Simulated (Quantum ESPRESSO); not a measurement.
# Counting the atoms in a cell of OsO₂

OsO₂ in the tetragonal space group P4₂/mnm; a = 4.448 Å and c = 3.179 Å. This is the relaxed structure, by PBEsol in Quantum ESPRESSO.

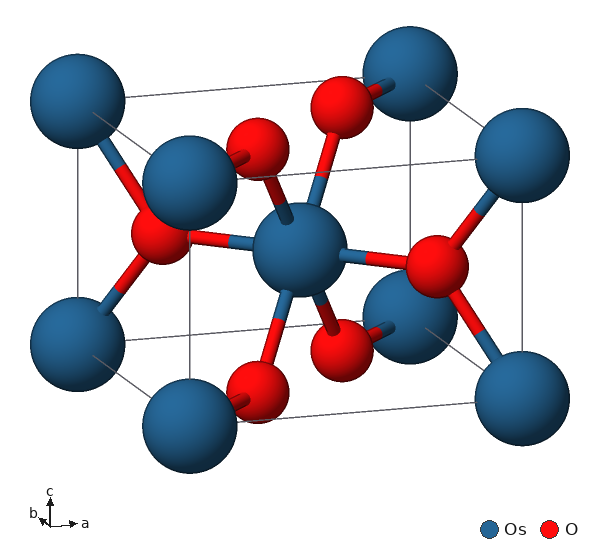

An atom on a face belongs half to this cell, one on an edge a quarter and one at a corner an eighth, since the neighbouring cells share it. That gives:

```
element        place  drawn  share of each  atoms
     Os  at a corner      8            1/8      1
     Os       inside      1              1      1
      O    on a face      4            1/2      2
      O       inside      2              1      2
```

So the cell holds 2 Os and 4 O, which is two formula units of OsO₂.

Its volume is 62.87 Å³ and the atoms in it weigh 444.46 u, so the density is 444.46 × 1.6605 / 62.87 = 11.74 g/cm³.

Run time: 3.5 min on 4 MPI ranks of Arm Neoverse V2, shared host (Quantum ESPRESSO's pw.x, cell relaxation, PBEsol, OsO2, 6 atoms, k-mesh 6×6×8, cutoff 1142.9 eV).

[This study's Quantum ESPRESSO runs used version 7.5.]
